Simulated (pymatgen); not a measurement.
# AlAs seen with X-rays and with neutrons

AlAs in the cubic space group F4̄3m, a = 5.661 Å. Both patterns were computed from this one structure by kinematic theory, for Mo Kα radiation (0.7107 Å) and neutrons of 1.594 Å (nuclear scattering alone). The axis d doesn’t depend on the wavelength, so lines of the same planes stand at the same place.

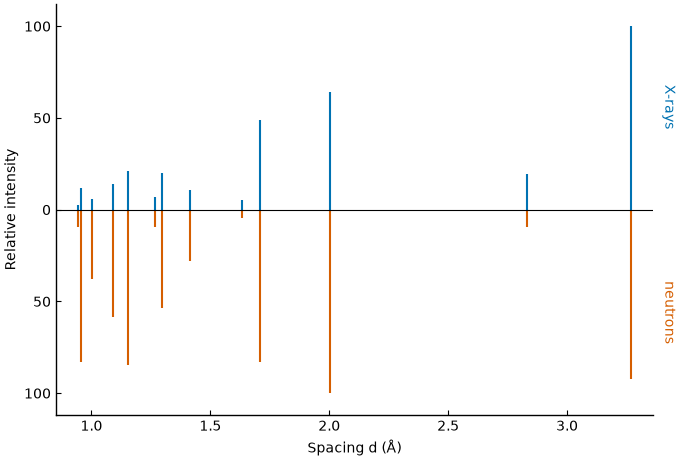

In the range that both cover, (111) (d = 3.268 Å) is the strongest line with X-rays and (220) (d = 2.001 Å) with neutrons. (531) goes from 12 % with X-rays to 83 % with neutrons. X-rays scatter from electrons, so As with 33 of them outweighs Al with 13, and the atoms' scattering falls off towards small d. Neutrons scatter from nuclei, without such a fall-off, and with scattering lengths that have nothing to do with the number of electrons: 6.6 fm for As and 3.4 fm for Al. The X-ray pattern was computed with a B factor of 0.4 Å², the neutron pattern with the atoms at rest. Both patterns are scaled to their strongest line in the range shown; lines under about 0.5 % are missing.

Wall times of the underlying runs (pymatgen, AlAs), all on 1 thread of Arm Neoverse N1, shared host:

| run | wall time |
| --- | --- |
| X-ray powder pattern | 2.5 s |
| neutron powder pattern | 3.1 s |
